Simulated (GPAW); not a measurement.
# VN2 (I4/mcm): the V K absorption edge

Aim: the near-edge shape at the V K edge of VN2 (I4/mcm), and what the core hole does to it.

Method: X-ray absorption from dipole matrix elements to empty bands, plane-wave PAW LDA, in GPAW 26.7.0.

## 1. The starting structure

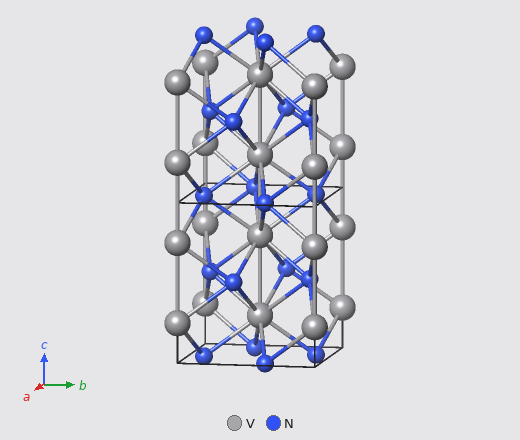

Start, viewed slightly off an axis; vanadium grey, nitrogen blue. 1×1×2 cells are drawn. This picture shows the conventional cell, with its axes. Some periodic images of atoms are drawn too.

## 2. The field without a hole

A plain self-consistent run shows whether there is a gap and which moments survive; both decide the set-up of the core-hole run.

File scf.py:

```python
import numpy as np
from ase import Atoms
from ase.parallel import parprint, paropen
from gpaw import GPAW, PW, FermiDirac, Mixer, MixerDif, setup_paths
from gpaw.test import gen
setup_paths.insert(0, '.')
gen('V', name='nch1s', xcname='LDA', corehole=(1, 0, 0), write_xml=True)
from gpaw.mpi import world
world.barrier()

atoms = Atoms('V2N4',
    cell=[[-2.15075, 2.15075, 2.49135],
     [2.15075, -2.15075, 2.49135],
     [2.15075, 2.15075, -2.49135]],
    scaled_positions=[[0.75, 0.75, 0],
     [0.25, 0.25, 0],
     [0.3849, 0.1151, 0.5],
     [0.8849, 0.3849, 0.2698],
     [0.6151, 0.8849, 0.5],
     [0.1151, 0.6151, 0.7302]],
    magmoms=[2.0, -2.0, 0.0, 0.0, 0.0, 0.0],
    pbc=True)
atoms.calc = calc = GPAW(legacy_gpaw=True, mode=PW(500), xc='LDA', setups={0: 'nch1s'},
    kpts={'size': (8, 8, 8), 'gamma': True}, occupations=FermiDirac(0.05),
    charge=0, mixer=MixerDif(0.05, 8, 50), maxiter=150,
    convergence={'density': 0.0001}, txt='scf.txt')
energy = atoms.get_potential_energy() + calc.get_reference_energy()
ef = calc.get_fermi_level()
out = dict(energy=energy, fermi=ef, forces=atoms.get_forces().tolist(), magmoms=atoms.get_magnetic_moments().tolist())
parprint(f'all-electron energy {energy:.4f} eV, Fermi level {ef:.4f} eV')
ev = np.array([[calc.get_eigenvalues(k, s) for k in range(len(calc.get_ibz_k_points()))] for s in range(calc.get_number_of_spins())])
out['homo'], out['lumo'], out['counts'] = ev[ev < ef].max(), ev[ev > ef].min(), sorted(set((ev < ef).sum((0, 2)).tolist()))
out['filled'] = (ev[:, 0] < ef).sum(1).tolist()
import json
with paropen('out.json', 'w') as f:
    json.dump(out, f)
```

Command:

```console
> OMP_NUM_THREADS=1 mpirun -n 4 gpaw python scf.py
```

Numbers of over 12 decimals in the logs are rounded to 6 here.

The program printed:

```text
Input parameters:
  convergence: {density: 0.0001}
  kpts: {gamma: True,
         size: (8, 8, 8)}
  maxiter: 150
  mixer: {backend: pulay,
          beta: 0.05,
          method: difference,
          nmaxold: 8,
          weight: 50}
  mode: {ecut: 500.0,
         name: pw}
  occupations: {fixmagmom: False,
                name: fermi-dirac,
                width: 0.05}
  setups: {0: nch1s}

Initialize ...

[... PAW data sets ...]

Reference energy: -57418.701443  # eV

Spin-polarized calculation.
Initial magnetic moment: 0.000000

[... convergence settings ...]
Symmetries present (total): 4
  [... symmetry matrices ...]

512 k-points: 8 x 8 x 8 Monkhorst-Pack grid + [1/16,1/16,1/16]
78 k-points in the irreducible part of the Brillouin zone
       k-points in crystal coordinates                weights
   0:     0.00000000    0.00000000    0.00000000          1/512
   1:     0.12500000   -0.12500000    0.00000000          4/512
   2:     0.12500000   -0.12500000    0.12500000          4/512
   3:     0.12500000    0.00000000    0.00000000          8/512
   4:     0.12500000    0.12500000   -0.12500000          2/512
   5:     0.25000000   -0.25000000   -0.12500000          4/512
   6:     0.25000000   -0.25000000    0.00000000          4/512
   7:     0.25000000   -0.25000000    0.12500000          4/512
   8:     0.25000000   -0.25000000    0.25000000          4/512
   9:     0.25000000   -0.12500000   -0.12500000          8/512
          ...
  77:     0.50000000    0.50000000    0.50000000          1/512

Wave functions: Plane wave expansion
  Cutoff energy: 500.000 eV
  Number of coefficients (min, max): 1145, 1185
  Pulay-stress correction: 0.000000 eV/Ang^3 (de/decut=0.000000)
  Using FFTW library
  Wavefunction extrapolation:
    Improved wavefunction reuse through dual PAW basis

Occupation numbers: Fermi-Dirac:
  width: 0.0500  # eV

Eigensolver
   Davidson(niter=2)

Densities:
  Coarse grid: 21*21*21 grid
  Fine grid: 42*42*42 grid
  Total Charge: 0.000000

Density mixing:
  Method: difference
  Backend: pulay
  Linear mixing parameter: 0.05
  old densities: 8
  Width of damping distribution: 1.1
  Damping of long wavelength oscillations: 50

[... Hamiltonian set-up ...]
Number of atoms: 6
Number of atomic orbitals: 42
Number of bands in calculation: 32
Number of valence electrons: 46
Bands to converge: occupied

... initialized

Initializing position-dependent things.

Density initialized from atomic densities
Creating initial wave functions:
  32 bands from LCAO basis set

        V
             N

        V N
               N

Atomic positions and initial magnetic moments

Positions:
   0 V      0.000000   -0.000000    3.737025    ( 0.0000,  0.0000,  2.0000)
   1 V      0.000000    0.000000    1.245675    ( 0.0000,  0.0000, -2.0000)
   2 N      0.495103    1.655647    0.000000    ( 0.0000,  0.0000,  0.0000)
   3 N     -0.495103    1.655647    2.491350    ( 0.0000,  0.0000,  0.0000)
   4 N      1.655647    0.495103    2.491350    ( 0.0000,  0.0000,  0.0000)
   5 N      2.645853    0.495103   -0.000000    ( 0.0000,  0.0000,  0.0000)

Unit cell:
           periodic     x           y           z      points  spacing
  1. axis:    yes   -2.150750    2.150750    2.491350    21     0.1550
  2. axis:    yes    2.150750   -2.150750    2.491350    21     0.1550
  3. axis:    yes    2.150750    2.150750   -2.491350    21     0.1448

  Lengths:   3.931701   3.931701   3.931701
  Angles:  113.673308 113.673308 101.359109

Effective grid spacing dv^(1/3) = 0.1707

iter:   1   -59.013211                   +0.0000
iter:   2   -58.522002   -0.63  -1.06    -0.0000
iter:   3   -57.108032   -0.77  -1.13    -0.0000
iter:   4   -57.035264   -2.00  -1.39    +0.0000
iter:   5   -56.940894   -0.99  -1.39    +0.0000
iter:   6   -56.779941   -1.97  -1.71    -0.0000
iter:   7   -56.871200   -2.29  -2.08    -0.0000
iter:   8   -56.746467   -2.25  -1.87    -0.0000
iter:   9   -56.746817   -3.31  -2.84    -0.0000
iter:  10   -56.746734c  -3.97  -2.98    +0.0000
iter:  11   -56.746697c  -4.03  -3.12    +0.0000
iter:  12   -56.746608c  -5.03  -3.60    +0.0000
iter:  13   -56.746622c  -5.86  -3.74    +0.0000
iter:  14   -56.746638c  -5.77  -4.06c   +0.0000
iter:  15   -56.746634c  -6.80  -4.23c   +0.0000
iter:  16   -56.746626c  -6.57  -4.54c   +0.0000
iter:  17   -56.746632c  -6.87  -4.50c   +0.0000
iter:  18   -56.746632c  -7.26  -4.61c   +0.0000
iter:  19   -56.746632c  -8.30c -4.38c   +0.0000

Converged after 19 iterations.

Dipole moment: (0.000000, -0.000000, 0.000000) |e|*Ang

Total magnetic moment: (0.000000, 0.000000, 0.000000)
Local magnetic moments:
   0 V  ( 0.000000,  0.000000,  0.000008)
   1 V  ( 0.000000,  0.000000, -0.000008)
   2 N  ( 0.000000,  0.000000, -0.000000)
   3 N  ( 0.000000,  0.000000, -0.000000)
   4 N  ( 0.000000,  0.000000, -0.000000)
   5 N  ( 0.000000,  0.000000, -0.000000)

Energy contributions relative to reference atoms: (reference = -57418.701443)

Kinetic:         +6.467055
Potential:       -7.891628
External:        +0.000000
XC:             -55.146868
Entropy (-ST):   -0.021661
Local:           -0.164360
SIC:             +0.000000
--------------------------
Free energy:    -56.757462
Extrapolated:   -56.746632

Spin contamination: 0.000010 electrons
Showing only first 2 kpts
                      Up                     Down
 Kpt  Band  Eigenvalues  Occupancy  Eigenvalues  Occupancy
  0    21      9.66641    1.00000      9.66641    1.00000
  0    22      9.66641    1.00000      9.66641    1.00000
  0    23     13.02776    0.00000     13.02776    0.00000
  0    24     13.16158    0.00000     13.16158    0.00000

  1    21      9.72170    1.00000      9.72170    1.00000
  1    22      9.78921    1.00000      9.78921    1.00000
  1    23     12.86122    0.00001     12.86122    0.00001
  1    24     13.15292    0.00000     13.15292    0.00000

Fermi level: 12.26945

No gap
No difference between direct/indirect transitions

Forces in eV/Ang:
  0 V     0.00000    0.00000   -0.00001
  1 V     0.00000    0.00000    0.00001
  2 N    -0.44654    0.44642    0.00000
  3 N     0.44642    0.44654    0.00000
  4 N     0.44654   -0.44642    0.00000
  5 N    -0.44642   -0.44654    0.00000
Scalar-relativistic atomic LDA calculation for V (Vanadium, Z=23)
Core hole in 1s state (1s occupation: 2.0)
600 radial gridpoints.
|------------------------------------------------|
|------------------------------------------------|
[... the atom generator's iteration count ...]

Energy contributions:
-------------------------
Kinetic:     +955.029371
XC:           -43.122236
Potential:  -1858.849044
-------------------------
Total:       -946.941909

state      eigenvalue         ekin         rmax
-----------------------------------------------
1s^2.0 :  -196.597232   257.919670        0.044
2s^2.0 :   -22.085145    45.302139        0.256
2p^6.0 :   -18.478769    44.150141        0.208
3s^2.0 :    -2.565793     9.552670        0.820
3p^6.0 :    -1.615533     8.189495        0.844
3d^3.0 :    -0.197746     4.508086        0.888
4s^2.0 :    -0.178072     0.959169        2.730
4p^0.0 :    -0.056085     0.492748        3.640
-----------------------------------------------
(units: Bohr and Hartree)

Generating PAW setup
Kinetic energy of the core from tauc = 876.584188
Cutoffs:
rc(s)=2.370
rc(p)=2.420
rc(d)=2.210
rc(vbar)=2.310
rc(comp)=2.240
rc(nct)=2.420

Kinetic energy of the core states: 871.344464
Charge: 0.0
Core electrons: 10.0
Valence electrons: 13.0
Pseudo-core charge: 0.000000
Shape function alpha=1.993
Pseudo-electron charge 4.828295
state    eigenvalue         norm
--------------------------------
3s(2) :    -2.565793     0.236428
4s(2) :    -0.178072     1.003464
3p(6) :    -1.615533     0.171625
4p(0) :    -0.056085     0.989693
3d(3) :    -0.197746     0.439587
*d    :     0.802254
--------------------------------

Diagonalizing with gridspacing h=0.050

state   all-electron     PAW
-------------------------------
3s:      -2.565793    -2.566150
3p:      -1.615533    -1.616425
3d:      -0.197746    -0.198316
*f:                    0.067119
-------------------------------
all-electron energy -57475.4481 eV, Fermi level 12.2695 eV
```

Wall time 51 s (4 MPI ranks of Arm Neoverse V2, shared host); peak memory 0.27 GiB.

The mesh shows no gap, so the system is treated as a metal and the core electron is put at the Fermi level (neutral cell).

## 3. Spectrum without a core hole, V atom 1

Without a hole the spectrum is the empty density of states of the right symmetry on the absorber, weighted by matrix elements. It needs only the small cell and serves as the baseline. The data set with a hole of occupation 0 only carries the core orbital.

The absorber has 8 N at 2.13 Å (8-fold, site symmetry 422).

File xas.py:

```python
import numpy as np
from ase import Atoms
from ase.parallel import parprint, paropen
from gpaw import GPAW, PW, FermiDirac, Mixer, MixerDif, setup_paths
from gpaw.test import gen
setup_paths.insert(0, '.')
gen('V', name='nch1s', xcname='LDA', corehole=(1, 0, 0), write_xml=True)
from gpaw.mpi import world
world.barrier()

atoms = Atoms('V2N4',
    cell=[[-2.15075, 2.15075, 2.49135],
     [2.15075, -2.15075, 2.49135],
     [2.15075, 2.15075, -2.49135]],
    scaled_positions=[[0.75, 0.75, 0],
     [0.25, 0.25, 0],
     [0.3849, 0.1151, 0.5],
     [0.8849, 0.3849, 0.2698],
     [0.6151, 0.8849, 0.5],
     [0.1151, 0.6151, 0.7302]],
    magmoms=[2.0, -2.0, 0.0, 0.0, 0.0, 0.0],
    pbc=True)
atoms.calc = calc = GPAW(legacy_gpaw=True, mode=PW(500), xc='LDA', setups={0: 'nch1s'},
    kpts={'size': (11, 11, 11), 'gamma': True}, occupations=FermiDirac(0.1),
    charge=0, mixer=MixerDif(0.05, 8, 50), maxiter=150,
    convergence={'density': 0.0001}, txt='scf.txt')
energy = atoms.get_potential_energy() + calc.get_reference_energy()
ef = calc.get_fermi_level()
out = dict(energy=energy, fermi=ef, forces=atoms.get_forces().tolist(), magmoms=atoms.get_magnetic_moments().tolist())
parprint(f'all-electron energy {energy:.4f} eV, Fermi level {ef:.4f} eV')
ev = np.array([[calc.get_eigenvalues(k, s) for k in range(len(calc.get_ibz_k_points()))] for s in range(calc.get_number_of_spins())])
out['homo'], out['lumo'], out['counts'] = ev[ev < ef].max(), ev[ev > ef].min(), sorted(set((ev < ef).sum((0, 2)).tolist()))
out['filled'] = (ev[:, 0] < ef).sum(1).tolist()

from ase.units import Ha
from gpaw.xas import dipole_matrix_elements
nb = int(calc.get_number_of_electrons() / 2) + 41
top = nb
nscf = calc.fixed_density(kpts={'size': (6, 6, 6), 'gamma': True},
    convergence={'eigenstates': 1.0}, txt='nscf.txt')
nscf.diagonalize_full_hamiltonian(nbands=nb)
cell = atoms.cell.array
ops = [cell.T @ U.T @ np.linalg.inv(cell.T) for U in nscf.wfs.kd.symmetry.op_scc]
E = np.arange(-25, 34, 0.1)
fwhm = np.interp(E, [4, 25], [1.01, 3.5])
Y, X, zero, highest = 0, 0, 1e9, 1e9
for spin in range(nscf.get_number_of_spins()):
    wfs = nscf.wfs
    A = dipole_matrix_elements(wfs.setups[0])
    eps = np.zeros((wfs.kd.nibzkpts, nb))
    d = np.zeros((3, A.shape[1], wfs.kd.nibzkpts, nb), complex)
    for kpt in wfs.kpt_u:
        if kpt.s == spin and 0 in kpt.P_ani:
            eps[kpt.k] = kpt.eps_n * Ha
            d[:, :, kpt.k] = (kpt.weight * wfs.nspins / 2) ** 0.5 * np.inner(A, kpt.P_ani[0])
    world.sum(eps)
    world.sum(d)
    T = np.einsum('amkn,bmkn->abkn', d, d.conj()).real
    T = sum(np.einsum('ai,ijkn,bj->abkn', R, T, R) for R in ops) / len(ops)
    empty = eps > ef
    zero, highest = min(zero, eps[empty].min()), min(highest, eps[:, top - 1].min())
    lines = [(eps, T, empty)] if spin == 0 else lines + [(eps, T, empty)]
for eps, T, empty in lines:
    f = np.einsum('aakn->akn', T).reshape(3, -1)
    x = eps.ravel() - zero
    w = np.interp(x, E, fwhm) / 2.35482
    g = np.exp(-0.5 * ((E[:, None] - x) / w) ** 2) / (w * (2 * np.pi) ** 0.5)
    Y = Y + (f * empty.ravel()) @ g.T
    X = X + (f * ~empty.ravel()) @ g.T
out.update(E=E.round(2).tolist(), xas=Y.tolist(), xes=X.tolist(), zero=zero, valid=highest - zero, nk=len(eps), nb=nb)
for i in range(0, len(E), 10):
    parprint(f'{E[i]:7.2f}', *(f'{v:10.3e}' for v in Y[:, i]))
import json
with paropen('out.json', 'w') as f:
    json.dump(out, f)
```

Command:

```console
> OMP_NUM_THREADS=1 mpirun -n 4 gpaw python xas.py
```

The program printed:

```text
Input parameters:
  convergence: {density: 0.0001}
  kpts: {gamma: True,
         size: (11, 11, 11)}
  maxiter: 150
  mixer: {backend: pulay,
          beta: 0.05,
          method: difference,
          nmaxold: 8,
          weight: 50}
  mode: {ecut: 500.0,
         name: pw}
  occupations: {fixmagmom: False,
                name: fermi-dirac,
                width: 0.1}
  setups: {0: nch1s}

Initialize ...

[...]
3s:      -2.565793    -2.566150
3p:      -1.615533    -1.616425
3d:      -0.197746    -0.198316
*f:                    0.067119
-------------------------------
all-electron energy -57475.4482 eV, Fermi level 12.2493 eV
 -25.00 2.910e-254 2.910e-254 3.144e-254
 -24.00 1.681e-244 1.681e-244 1.878e-244
 -23.00 6.185e-235 6.185e-235 7.145e-235
 -22.00 1.449e-225 1.449e-225 1.731e-225
[...]
32.00  8.760e-07  8.760e-07  7.182e-07
  33.00  8.165e-07  8.165e-07  6.336e-07
[key lines of the parts left out:]
Converged after 17 iterations.
Dipole moment: (0.000000, -0.000000, -0.000000) |e|*Ang
Free energy:    -56.788933
Fermi level: 12.24935
```

Wall time 2.9 min (4 MPI ranks); peak memory 0.52 GiB.

The V K spectrum, V atom 1, no core hole (energy from the lowest empty level; intensity scaled to a mean of 1 over the first 20 eV; polarised curves are means over the symmetry-equivalent atoms):

```tsv
E (eV)	isotropic	ε ⊥ c	ε ∥ c
-2.0	0.00	0.00	0.00
-0.5	0.02	0.02	0.02
1.0	0.29	0.33	0.22
2.5	0.30	0.35	0.21
4.0	0.14	0.13	0.16
5.5	0.00	0.00	0.01
7.0	0.08	0.10	0.06
8.5	0.18	0.21	0.13
10.0	0.34	0.45	0.12
11.5	1.36	1.57	0.95
13.0	2.28	2.15	2.55
14.5	2.28	1.57	3.71
16.0	2.02	1.60	2.85
17.5	1.70	1.83	1.44
19.0	1.97	2.36	1.19
20.5	2.37	2.91	1.29
22.0	2.08	2.43	1.37
23.5	1.39	1.38	1.42
25.0	1.11	0.92	1.50
26.5	1.13	0.92	1.56
28.0	1.12	0.99	1.38
29.5	1.14	1.12	1.17
31.0	1.12	1.16	1.03
```

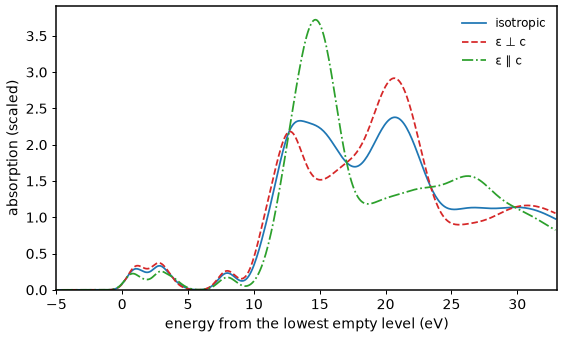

The V K edge, V atom 1, no core hole: main maxima at 2.8, 13.5 and 20.7 eV.

Main maxima below 30 eV (height): 1.1 eV (0.29), 2.8 eV (0.33), 8.0 eV (0.23), 13.5 eV (2.33) and 20.7 eV (2.38). A K edge sees empty p states. The first eV above the zero hold little dipole weight, as the lowest empty bands are of d character; the main edge, of 4p character, rises through 0.6 near 10 eV above the zero.

The same matrix elements for filled bands give the V K emission of V atom 1 (ground-state approximation; energy from the lowest empty level, largest value 1):

```tsv
E (eV)	emission
-24.0	0.00
-22.5	0.00
-21.0	0.25
-19.5	0.20
-18.0	0.00
-16.5	0.00
-15.0	0.00
-13.5	0.39
-12.0	0.39
-10.5	0.02
-9.0	0.63
-7.5	0.51
-6.0	0.41
-4.5	0.63
-3.0	0.99
-1.5	0.13
0.0	0.02
1.5	0.00
3.0	0.00
```

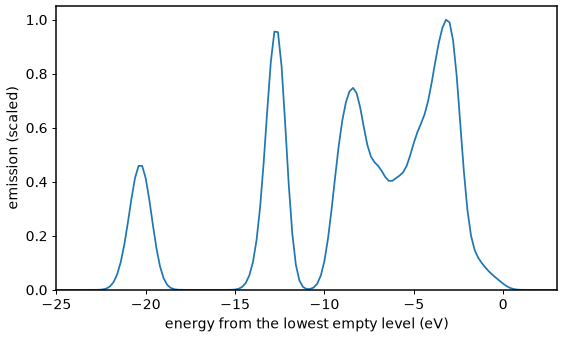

X-ray emission from the filled bands.

Emission maxima: -20.2 eV (0.46), -12.8 eV (0.96), -8.4 eV (0.75) and -3.2 eV (1.00).

## 4. Supercell without a hole, the energy reference

The photon energy needs a difference of total energies, so the cell and mesh of the coming hole run are first run without a hole.

Changes to scf.py since step 2:

```diff
@@ -10,16 +10,34 @@
 
-atoms = Atoms('V2N4',
-    cell=[[-2.15075, 2.15075, 2.49135],
-     [2.15075, -2.15075, 2.49135],
-     [2.15075, 2.15075, -2.49135]],
-    scaled_positions=[[0.75, 0.75, 0],
-     [0.25, 0.25, 0],
-     [0.3849, 0.1151, 0.5],
-     [0.8849, 0.3849, 0.2698],
-     [0.6151, 0.8849, 0.5],
-     [0.1151, 0.6151, 0.7302]],
-    magmoms=[2.0, -2.0, 0.0, 0.0, 0.0, 0.0],
+atoms = Atoms('V8N16',
+    cell=[[4.3015, 4.3015, 0],
+     [-4.3015, 4.3015, 0],
+     [0, 4.3015, 4.9827]],
+    scaled_positions=[[0.625, 0.625, 0.75],
+     [0.125, 0.125, 0.75],
+     [0.875, 0.375, 0.25],
+     [0.375, 0.875, 0.25],
+     [0.875, 0.875, 0.25],
+     [0.375, 0.375, 0.25],
+     [0.125, 0.625, 0.75],
+     [0.625, 0.125, 0.75],
+     [0.25, 0.1349, 0],
+     [0.75, 0.6349, 0],
+     [0.5, 0.8849, 0.5],
+     [0, 0.3849, 0.5],
+     [0.8849, 0, 0.5],
+     [0.3849, 0.5, 0.5],
+     [0.1349, 0.75, 0],
+     [0.6349, 0.25, 0],
+     [0, 0.6151, 0.5],
+     [0.5, 0.1151, 0.5],
+     [0.25, 0.3651, 0],
+     [0.75, 0.8651, 0],
+     [0.3651, 0.75, 0],
+     [0.8651, 0.25, 0],
+     [0.6151, 0.5, 0.5],
+     [0.1151, 0, 0.5]],
+    magmoms=[2.0, 2.0, 2.0, 2.0, -2.0, -2.0, -2.0, -2.0, 0.0, 0.0, 0.0, 0.0, 0.0, 0.0, 0.0, 0.0, 0.0, 0.0, 0.0, 0.0, 0.0, 0.0, 0.0, 0.0],
     pbc=True)
 atoms.calc = calc = GPAW(legacy_gpaw=True, mode=PW(500), xc='LDA', setups={0: 'nch1s'},
-    kpts={'size': (8, 8, 8), 'gamma': True}, occupations=FermiDirac(0.05),
+    kpts={'size': (3, 3, 3), 'gamma': True}, occupations=FermiDirac(0.1),
     charge=0, mixer=MixerDif(0.05, 8, 50), maxiter=150,
```

Command:

```console
> OMP_NUM_THREADS=1 mpirun -n 4 gpaw python scf.py
```

The program printed:

```text
Input parameters:
  convergence: {density: 0.0001}
  kpts: {gamma: True,
         size: (3, 3, 3)}
  maxiter: 150
  mixer: {backend: pulay,
          beta: 0.05,
          method: difference,
          nmaxold: 8,
          weight: 50}
  mode: {ecut: 500.0,
         name: pw}
  occupations: {fixmagmom: False,
                name: fermi-dirac,
                width: 0.1}
  setups: {0: nch1s}

Initialize ...

[...]
warnings.warn(
<dir> UserWarning: Using symmetrized grid: (35,35,35).

  warnings.warn('Using symmetrized grid: ({},{},{}).\n'.format(*N_c))
<dir> UserWarning: Using symmetrized grid: (35,35,35).

  warnings.warn('Using symmetrized grid: ({},{},{}).\n'.format(*N_c))
<dir> UserWarning: Using symmetrized grid: (35,35,35).

  warnings.warn('Using symmetrized grid: ({},{},{}).\n'.format(*N_c))
all-electron energy -229901.7052 eV, Fermi level 12.2409 eV
[key lines of the parts left out:]
Converged after 33 iterations.
Dipole moment: (0.000000, 0.000000, 0.000000) |e|*Ang
Free energy:   -227.078850
Fermi level: 12.24092
```

Run time: 2.5 min. Hardware: 4 MPI ranks; peak memory 0.43 GiB.

Reference energy: -229901.705 eV with the cores included.

(Continued in part 2 of 2.)

[Banner, clock and machine lines of the logs are left out without a mark of their own.]

[Logs are printed without paths, hosts, clocks, repeated set-up lines and the standing remarks that a program may print on its own settings, such as how far it seeks lower states.]

[Hosts, paths, dates, database ids (printed as entryN), source tags and the programs' standing remarks are cut or masked in the printed files.]

[Lists of maxima count a maximum above −3 eV only where it reaches 4 % of the highest in the window and stands out from its surroundings by 2 % of it (1.5 % where it reaches 55 %); shoulders and weaker maxima are passed over, and of the rest the first, up to two pre-edge ones and the few strongest are named.]
